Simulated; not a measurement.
# In2O3 (R-3c):Ga_In, thermodynamic levels from a 80-atom cell

Wanted: the transition levels of a substitutional impurity in In2O3 (R-3c), from a cell of 80 host atoms with 1 In taken out and 1 Ga put in.

Main program and level: unnamed code; place-levels on r2SCAN runs: charge-transition levels and formation energies with image-charge correction and potential alignment at the atomic sites; PAW set soft_1.

The experiments to compare with:

“Fabrication and performance enhancement of an In2O3/BiVO4 heterojunction for N-butanol gas sensing applications” (2024, pmc:11650617) reports for In2O3, rhombohedral (corundum-type), from the matched diffraction card and hexagonal indexing, by UV-visible absorption, Tauc-type extrapolation (hydrothermally grown microspheres, annealed at 400 C): band gap (optical gap from linear extrapolation of the absorption edge) 3.08 eV [Tauc-type extrapolation of powder absorption edge; transition type (direct or indirect) …].

In doubt: warnings of the run leave room for a lower electronic state (in some of the runs), so energies may not be the lowest and differences between runs may mislead.

### Step 1. The starting structure

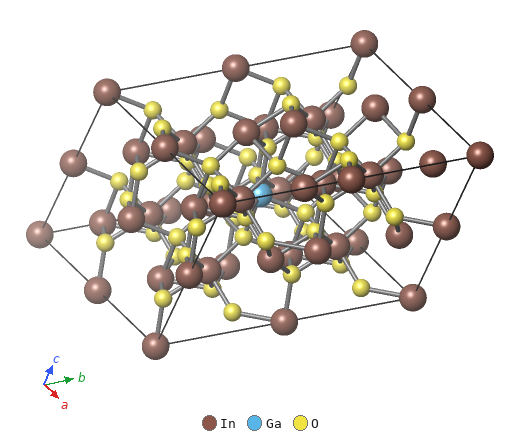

The starting structure, seen slightly off an axis (indium brown, gallium blue, oxygen yellow). Bonds to atoms that aren't drawn are left out. Some periodic images of atoms are drawn too.

The cell holds 80 atoms: 31 In, 1 Ga and 48 O. Cell: a = 11.607 Å, b = 11.607 Å, c = 11.607 Å, α = 56.7°, β = 56.7°, γ = 56.7°. It derives from In2O3 (space group R-3c). Nearest the centre at fractional (0.429, 0.429, 0.429): Ga2 at 0.00 Å, O50 at 2.13 Å, O28 at 2.13 Å, O19 at 2.13 Å, O27 at 2.26 Å, O16 at 2.26 Å, O45 at 2.26 Å, In1 at 3.12 Å.

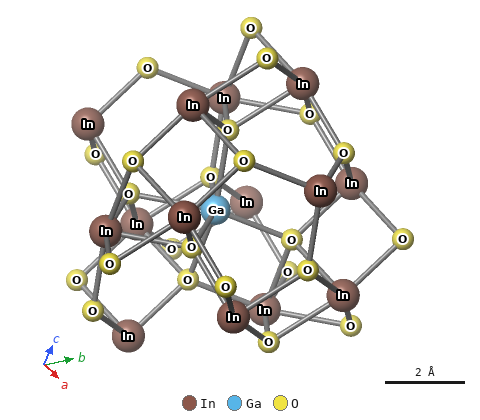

The atoms within 5 Å of the centre.

Known beforehand: the electronic dielectric constant, (5.22, 5.22, 4.98), and the static one, (12.14, 12.14, 15.15), computed on the host (DFPT, PBEsol, on the r2SCAN cell), and a cell off the functional's own equilibrium shifts the ionic part.

The cell's shortest repeat is 11.0 Å.

### Step 2. What was run first

A transition level is the Fermi level at which two charge states cost the same, so each charge needs its own total energy, at its own relaxed structure.

Each atom starts 0.05 Å or so off its site in a random direction: a symmetric start keeps its symmetry, and would miss off-centre moves and Jahn–Teller distortions. Forces are taken at one point at (¼, ¼, ¼). The cell holds 1 electron more than the neutral one, with a uniform background that keeps it neutral on the whole. The electron count is odd, so at least one spin is unpaired; this run locks the moment at 1 μB.

The sampling was tested on the host first: at the k-points planned (1x1x1 shifted 0.25 0.25 0.25) its energy lies 0.006 eV an atom from the dense-mesh value, under the bound of 0.02 eV set for this test; that bounds the host's error, not the defect's.

One state's input; the others differ in charge, spin, start and seed, and in occupations where the table says so.

qm1_M1.relax/input.yaml

```yaml
crystal:
  lattice:
    - [5.50869548, 3.18044685, 9.70899349]
    - [-5.50869548, 3.18044685, 9.70899349]
    - [0.0, -6.36089361, 9.70899352]
  atoms:
    - { symbol: In, position: [0.32146711, 0.32146711, 0.32146711] }
    - { symbol: Ga, position: [0.42853289, 0.42853289, 0.42853289] }
[... 8 atom lines left out ...]
    - { symbol: In, position: [0.32146711, 0.32146711, 0.82146711] }
[... 4 atom lines left out ...]
    - { symbol: O, position: [0.375, 0.22670556, 0.52329444] }
[... 1 atom line left out ...]
    - { symbol: O, position: [0.47670556, 0.125, 0.77329444] }
    - { symbol: O, position: [0.27329444, 0.47670556, 0.625] }
[... 1 atom line left out ...]
    - { symbol: In, position: [0.32146711, 0.82146711, 0.32146711] }
[... 5 atom lines left out ...]
    - { symbol: O, position: [0.22670556, 0.52329444, 0.375] }
    - { symbol: O, position: [0.47670556, 0.625, 0.27329444] }
[... 1 atom line left out ...]
    - { symbol: O, position: [0.125, 0.77329444, 0.47670556] }
[... 3 atom lines left out ...]
    - { symbol: In, position: [0.07146711, 0.57146711, 0.57146711] }
[... 1 atom line left out ...]
    - { symbol: O, position: [0.375, 0.72670556, 0.52329444] }
[... 4 atom lines left out ...]
    - { symbol: In, position: [0.82146711, 0.32146711, 0.32146711] }
[... 3 atom lines left out ...]
    - { symbol: O, position: [0.52329444, 0.375, 0.22670556] }
[... 3 atom lines left out ...]
    - { symbol: O, position: [0.77329444, 0.47670556, 0.125] }
    - { symbol: O, position: [0.625, 0.27329444, 0.47670556] }
[... 3 atom lines left out ...]
    - { symbol: In, position: [0.57146711, 0.07146711, 0.57146711] }
    - { symbol: O, position: [0.52329444, 0.375, 0.72670556] }
[... 8 atom lines left out ...]
    - { symbol: In, position: [0.57146711, 0.57146711, 0.07146711] }
[... 2 atom lines left out ...]
    - { symbol: O, position: [0.72670556, 0.52329444, 0.375] }
[... 12 atom lines left out ...]
    - { symbol: O, position: [0.625, 0.77329444, 0.97670556] }
  host:
    repeats: [2, 2, 2]
    atoms:
      - { symbol: In, position: [0.64293421, 0.64293421, 0.64293421] }
      - { symbol: In, position: [0.85706579, 0.85706579, 0.85706579] }
      # ... 8 more atoms of the perfect host
total_charge: -1
basis:
  ecutwfc: 500
  xc_grid: 2
hamiltonian:
  xc: r2scan
  pseudopotentials: { kind: paw, paw: { folder: soft_1 } }
kpoints:
  mp_grid: { grid: [1, 1, 1], shift: [0.25, 0.25, 0.25] }
magnetization:
  spin_polarized: true
  initial_magnetization: 1
  spin_locking: { lock_magnetization: hard }
scf:
  occupations: { method: fixed }
  max_iter: 80
output:
  forces: true
  charged_corrections:
    epsilon: [5.22, 5.22, 4.98]
    static_epsilon: [12.14, 12.14, 15.15]
    defect_position: [0.428533, 0.428533, 0.428533]
relax:
  f_tol: 0.02
  max_steps: 80
  random_displacement: { amplitude: 0.05, seed: 2019 }
checkpoint:
  write: "../qm1_M1.relax.run"
  compress: false
  write_wavefunctions: true
  write_every: 100000
```

The run is started by

```
$ dft run input.yaml --threads 8 --pin off --max-ram 15073MiB --backend cpu --events-out ev --progress --plain --runs-dir out
```

Defect states can disperse in a cell of this size, so the energy is taken again at a 2×2×2 shifted mesh, on the relaxed structure.

The run of this state that the levels use, under r2SCAN:

qm1_M1.point/input.yaml

```yaml
crystal:
  checkpoint: "../qm1_M1.relax.run"
  host: checkpoint
total_charge: -1
basis:
  ecutwfc: 500
  xc_grid: 2
hamiltonian:
  xc: r2scan
  pseudopotentials: { kind: paw, paw: { folder: soft_1 } }
kpoints:
  mp_grid: { grid: [2, 2, 2], shift: [0.5, 0.5, 0.5] }
magnetization:
  spin_polarized: true
  initial_magnetization: 1
  spin_locking: { lock_magnetization: hard }
scf:
  occupations: { method: fermi_dirac, width: 0.01 }
  max_iter: 80
output:
  forces: true
  eigenvalues: true
  charged_corrections:
    epsilon: [5.22, 5.22, 4.98]
    static_epsilon: [12.14, 12.14, 15.15]
    defect_position: [0.428533, 0.428533, 0.428533]
  eigenstates: { localisation: true }
  populations: true
  efg: {}
  band_densities: [{ bands: [v1, v1] }, { bands: [c1, c1] }]
  write_density: true
  write_potential: true
  volumetric_format: npy
checkpoint:
  read: "../qm1_M1.relax.run"
  write: "../qm1_M1.point.run"
  compress: false
  write_wavefunctions: false
  write_every: 100000
```

Relaxations under r2SCAN at one point at (¼, ¼, ¼); times on 8 threads of Arm Neoverse V1, shared host:

| charge | moment (μB) | occupations | outcome | steps | largest displacement against the far atoms (Å) | time |
| --- | --- | --- | --- | --- | --- | --- |
| −1 | 1 | fixed | converged | 5 | 0.17 | 5.5 min |
| 0 | 0 | fixed | converged | 5 | 0.17 | 2.5 min |
| +1 | 1 | fixed | converged | 9 | 0.18 | 13 min |

Single points under r2SCAN at a 2×2×2 shifted mesh; times on 8 threads of Arm Neoverse V1, shared host:

| charge | moment (μB) | occupations | outcome | time |
| --- | --- | --- | --- | --- |
| −1 | 1 | fermi-dirac | converged | 5.4 min |
| 0 | 0 | fermi-dirac | converged | 2.4 min |
| +1 | 1 | fermi-dirac | converged | 7.7 min |

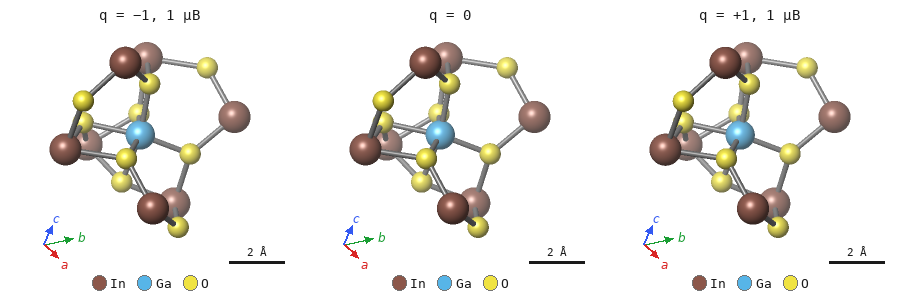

The structures near the centre after relaxation with r2SCAN, by charge.

Distances (Å) from Ga2 to the nearest atoms after relaxation with r2SCAN:

| charge | moment (μB) | 1. | 2. | 3. | 4. | 5. | 6. |
| --- | --- | --- | --- | --- | --- | --- | --- |
| −1 | 1 | O 1.98 | O 1.98 | O 1.98 | O 2.15 | O 2.15 | O 2.15 |
| 0 | 0 | O 1.98 | O 1.98 | O 1.98 | O 2.15 | O 2.15 | O 2.15 |
| +1 | 1 | O 1.97 | O 1.98 | O 1.98 | O 2.14 | O 2.14 | O 2.14 |

### Step 3. Placing the levels, r2SCAN

A charged cell interacts with its images and the background, and its potential has another zero than the host's. place-levels removes the first by a point-charge model, screened by the static dielectric constant since the ions have relaxed around the charge, and the second by comparing potentials at atoms far from the defect.

The host is a run of the defect-free crystal in the same cutoffs, grids and k-points, so that basis and sampling errors cancel in part in the differences. The host is run in a cell of 10 atoms on a matching mesh. Its band edges are searched through the zone by a band path, so the gap is smaller than, or equal to, that on the mesh. Chemical potentials are energies per atom of In (body-centred tetragonal) and Ga (alpha-Ga (Cmce)), run with the same functional and cutoff.

levels.point.yaml

```yaml
host:
  run: host.point.run
states: [qm1_M1.point.run, q0.point.run, qp1_M1.point.run]
geometry_from:
  qm1_M1.point.run: qm1_M1.relax.run
  q0.point.run: q0.relax.run
  qp1_M1.point.run: qp1_M1.relax.run
  host.point.run: host.relax.run
chemical_potentials:
  In:
    energy: -5611.882005
    dataset: <sha256 of the dataset>
  Ga:
    energy: -3790.270342
    dataset: <sha256 of the dataset>
epsilon: [5.22, 5.22, 4.98]
static_epsilon: [12.14, 12.14, 15.15]
vertical:
  - { from: qm1_M1.point.run, to: qm1_M1.point_neutral.run }
  - { from: qp1_M1.point.run, to: qp1_M1.point_neutral.run }
```

The run is started by

```
$ dft place-levels levels.point.yaml -- --threads 8 --pin off --max-ram 15073MiB
```

Numbers of over 12 decimals in the logs are rounded to 6 here.

Output:

```text
[... repeated set-up lines and file paths are left out, and long positions are rounded to six places ...]
(+1/0) 0.000 eV above the valence edge (-0.095 eV without the band-filling correction), 1.801 eV under the conduction edge
(0/-1) 1.815 eV above the valence edge (+3.071 eV without the band-filling correction), in the conduction band
formation energy of charge +1: -0.167 eV with the Fermi level at the valence edge
formation energy of charge 0: -0.167 eV with the Fermi level at the valence edge
formation energy of charge -1: +1.647 eV with the Fermi level at the valence edge
vertical -1 to 0: no energy, since no alignment is typed
  the change from vertical[0].from (qm1_M1.point.run) to vertical[0].to (qm1_M1.point_neutral.run): by its potential at epsilon [5.22, 5.22, 4.98] it stands at 0.905 0.906 0.906, with an rms radius of about 7.3 Å (4.2 4.2 4.2 Å across the planes of the cell's [...]
vertical +1 to 0: no energy, since no alignment is typed
  the change from vertical[1].from (qp1_M1.point.run) to vertical[1].to (qp1_M1.point_neutral.run): by its potential at epsilon [5.22, 5.22, 4.98] it stands at 0.382 0.427 0.410, with an rms radius of about 4.9 Å (2.8 2.8 2.9 Å across the planes of the cell's [...]
  edges by r2scan, gap 1.801 eV; the host is sampled to repeats of 22.03 Å
  the defect's cells are sampled to repeats of 22.03 Å, like sampling
  charge +1: -205080.4540 eV with its correction of -0.026 eV, at epsilon [12.14, 12.14, 15.15], aligned at sites: -0.1837 eV, mean over 29 atomic sites at or beyond 5.51 Å from the host's site at [0.4285, 0.4285, 0.4285] by the defect at [0.4285, 0.4285, [...]
  states[2] (qp1_M1.point.run): levels filled in part (TS 0.013 eV): its energy is of no whole electron's
  charge 0: +0.000 eV for its dipole among its images, +0.000 omitted
  charge -1: -205060.5191 eV with its correction of +0.214 eV, at epsilon [12.14, 12.14, 15.15], aligned at sites: -0.0562 eV, mean over 29 atomic sites at or beyond 5.51 Å from the host's site at [0.4285, 0.4285, 0.4285] by the defect at [0.4285, 0.4285, [...]
  of states[2] (qp1_M1.point.run): it parts from the run at its places by a charge that spreads by about 2.9 Å along one vector (1.6 Å or more is wide), by its potential at epsilon [5.22, 5.22, 4.98], taken for that of held ions (one typed too small widens [...]
  of states[0] (qm1_M1.point.run): it parts from the run at its places by a charge that spreads by about 4.2 Å along one vector (1.6 Å or more is wide), by its potential at epsilon [5.22, 5.22, 4.98], taken for that of held ions (one typed too small widens [...]
  of vertical[0].from (qm1_M1.point.run): its moments are held at its close (magnetization.spin_locking), by a field of 0.490 eV a Bohr magneton, and its energy and levels are of the state that this holds: a run that lets them go can end lower; [...]
  vertical[1].from (qp1_M1.point.run): levels filled in part (TS 0.013 eV): its energy is of no whole electron's
  of vertical[1].from (qp1_M1.point.run): stability_check_not_made; [...]
```

The job ended after 0.42 s (8 threads of Arm Neoverse V1, shared host).

Levels between the charges placed, in eV above the valence top:

|  | gap (eV) | (+1/0) | (0/−1) |
| --- | --- | --- | --- |
| r2SCAN | 1.80 | 0.00 | 1.81 |

Corrections by state:

| charge | moment (μB) | image terms and alignment (eV) | band filling (eV) | ε used | over the lowest of its charge, as the program ranks them, band filling apart (eV) |
| --- | --- | --- | --- | --- | --- |
| +1 | 1.0 | -0.026 | -0.095 | principal values (12.14, 12.14, 15.15) | 0.000 |
| 0 | 0.0 | 0.000 | - | - | 0.000 |
| −1 | 1.0 | 0.214 | -1.257 | principal values (12.14, 12.14, 15.15) | 0.000 |

The charged structures listed were also run neutral, and place-levels reads from each pair, by the potential or the spins, how wide the charge is by which they differ; that can be the carrier of either run.

| charge | rms radius (Å) | spread where it is widest against the cell (Å) | wide from (Å) | reading |
| --- | --- | --- | --- | --- |
| +1 | 4.9 | 2.93 | 1.57 | wide |
| −1 | 7.3 | 4.21 | 1.57 | wide |

The neutral runs of these pairs need not share the spin of the lowest neutral state, and very wide values only mean spread over the cell.

From the program's caveats on the states, each cut to its opening words:

- charge +1 (1 μB): it parts from the run at its places by a charge that spreads by about 2.9 Å along one vector (1.6 Å or more is wide), by its potential at epsilon [5.22, 5.22, [...]
- charge +1 (1 μB): a band-filling correction moves a carrier to the host's band edge, which changes its energy by -0.095 eV
- charge +1 (1 μB), −1 (1 μB): flagged: stability check not made
- charge −1 (1 μB): it parts from the run at its places by a charge that spreads by about 4.2 Å along one vector (1.6 Å or more is wide), by its potential at epsilon [5.22, 5.22, [...]
- charge −1 (1 μB): a band-filling correction moves a carrier to the host's band edge, which changes its energy by -1.257 eV
- charge −1 (1 μB): its moments are held at its close (magnetization.spin_locking), by a field of 0.490 eV a Bohr magneton, and its energy and levels are of the state that this [...]

The host's formation energy from the elements is -1.822 eV per atom; it sets how far the chemical potentials can move.

Formation energies (eV), In-rich (Δμ(In) = 0.00 eV, Δμ(O) = -3.04 eV, Δμ(Ga) = 0.00 eV):

| charge | Fermi level at the valence top | at the conduction bottom |
| --- | --- | --- |
| +1 | -0.17 | 1.63 |
| 0 | -0.17 | -0.17 |
| −1 | 1.65 | -0.15 |

Formation energies (eV), O-rich (Δμ(O) = 0.00 eV, Δμ(In) = -4.56 eV, Δμ(Ga) = 0.00 eV):

| charge | Fermi level at the valence top | at the conduction bottom |
| --- | --- | --- |
| +1 | -4.72 | -2.92 |
| 0 | -4.72 | -4.72 |
| −1 | -2.91 | -4.71 |

The charge transition levels (eV, zero at the valence-band top of the host):

|  | conduction bottom | valence top |
| --- | --- | --- |
| Ga_In | 1.80 | 0.00 |

|  | level | energy (eV) |
| --- | --- | --- |
| Ga_In | (+1/0) | 0.00 |
| Ga_In | (0/−1) | 1.81 |

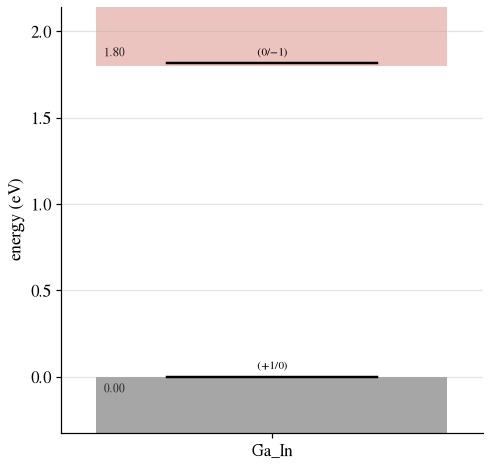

Charge transition levels. Shaded: valence and conduction bands.

### Step 4. Effect of the sampling

The relaxations' own energies give the levels at their sampling, for comparison.

levels.relax_mesh.yaml

```yaml
host:
  run: host.relax.run
states: [qm1_M1.relax.run, q0.relax.run, qp1_M1.relax.run]
chemical_potentials:
  In:
    energy: -5611.882005
    dataset: <sha256 of the dataset>
  Ga:
    energy: -3790.270342
    dataset: <sha256 of the dataset>
```

The run is started by

```
$ dft place-levels levels.relax_mesh.yaml -- --threads 8 --pin off --max-ram 15073MiB
```

Output:

```text
(+1/0) 0.004 eV beneath the valence edge (-0.111 eV without the band-filling correction), in the valence band
[...]
formation energy of charge +1: -0.159 eV with the Fermi level at the valence edge
formation energy of charge 0: -0.163 eV with the Fermi level at the valence edge
formation energy of charge -1: +1.650 eV with the Fermi level at the valence edge
  edges by r2scan, gap 1.795 eV; the host is sampled to repeats of 11.02 Å
[... the lines on each state left out ...]
```

Elapsed: 0.14 s, on 8 threads.

Levels between neighbouring charges, in eV above the valence top:

|  | gap (eV) | (+1/0) | (0/−1) |
| --- | --- | --- | --- |
| one point at (¼, ¼, ¼) | 1.80 | 0.00 | 1.81 |
| a 2×2×2 shifted mesh | 1.80 | 0.00 | 1.81 |

Going from one point at (¼, ¼, ¼) to a 2×2×2 shifted mesh moves formation energies against the elements by up to 0.01 eV; band-filling terms, which differ between samplings, are in these energies.

### Step 5. Summary of results

```yaml
gap_of_the_host: 1.80 eV (r2SCAN)
level_plus_1_over_0: 0.00 eV above the valence top (-0.09 eV above the valence top without the band-filling term)
level_0_minus_1: 1.81 eV above the valence top, past the conduction bottom (3.07 eV above the valence top without the band-filling term)
lowest_of_the_charges_placed_just_above_the_valence_top_0p02_ev: 0
lowest_of_the_charges_placed_just_below_the_conduction_bottom_0p02_ev: 0
lowest_formation_energy_at_mid_gap_of_the_charges_run_in_rich: -0.17 eV
lowest_formation_energy_at_mid_gap_of_the_charges_run_o_rich: -4.72 eV
```

What this shows: Of the charges placed (−1, 0 and +1), 0 is the lowest from 0.02 eV above the valence top to 0.02 eV below the conduction bottom, a gap of 1.80 eV. States placed: +1 at 1 μB; 0 at 0 μB; −1 at 1 μB. Other spin states or structures, where not listed, weren't placed. The program finds carriers beyond a band edge of the host and adds a band-filling term at charge −1 (-1.26 eV) and +1 (-0.09 eV); steps to such a charge show no bound level, and a defect level inside a band would be read the same way. Ga is taken at its element; compounds, which aren't counted here, bound the chemical potentials and would shift these formation energies. The lowest formation energy (In-rich and O-rich) is negative across the gap, so the defect would form by itself: these chemical potentials lie beyond what competing compounds allow, or the host is unstable against it. Going from one point at (¼, ¼, ¼) to a 2×2×2 shifted mesh moves formation energies against the elements by up to 0.01 eV; band-filling terms, which differ between samplings, are in these energies. Keep in mind: r2SCAN makes the gap too small and tends to spread out bound carriers; where a gas molecule sets a chemical potential or the host's formation energy, its binding is uncorrected; spin–orbit coupling, which can matter with heavy atoms, is left out.

Calculation against experiment:

| quantity | measured | r2SCAN |
| --- | --- | --- |
| band gap (least gap of the host; the measured gap is an optical one, which needn't be the least gap) (eV) | 3.08 | 1.80 (-1.28 eV) |

Measured values from pmc:11650617 (2024).

**Verdict.** The band gap is off by -1.28 eV. Local and semilocal functionals usually give gaps below the measured ones. An optical gap can lie under the band gap by the exciton's binding. Spin-orbit coupling, left out here, can change the gap with such heavy elements. Zero-point and thermal motion shift the measured gap.

[Logs are printed without paths, hosts, clocks, repeated set-up lines and the standing remarks that a program may print on its own settings, such as how far it seeks lower states.]

[Hosts, paths, dates, database ids (printed as entryN), source tags and the programs' standing remarks are cut or masked in the printed files.]

[Where a table of states has a column of steps, it counts the stored structures, which are thinned; the runs took as many ionic steps or more.]

[A defect's name tells the site on which it was built; relaxed atoms can leave that site.]

[For some hosts the program warned that the k-mesh of the response run may be too coarse for force constants and the static dielectric constant; such warnings are not shown here.]
